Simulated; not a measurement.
# The crystal structure of TiPt

TiPt in the orthorhombic space group Cmmm, a = 6.544 Å, b = 6.716 Å and c = 2.757 Å. Cell and atoms were relaxed with PBEsol.

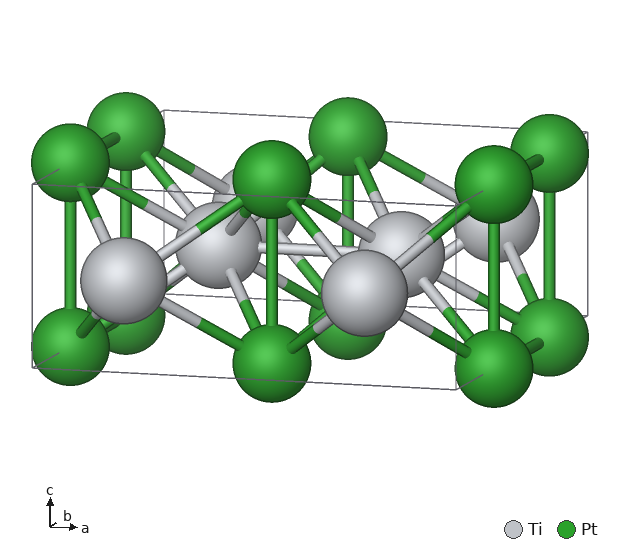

The frame is the conventional cell.

Around each Ti lie eight Pt and three Ti, 2.71–2.82 Å away. Each Pt has eight Ti and three Pt neighbours, 2.71–2.83 Å away.

The conventional cell holds 4 formula units in 121.2 Å³, which makes a density of 13.32 g/cm³.

Cost of the run (cell relaxation, PBEsol, TiPt, 4 atoms, k-mesh 14×10×10, cutoff 420 eV): 82 s of wall time on 4 threads of Arm Neoverse V2, shared host.
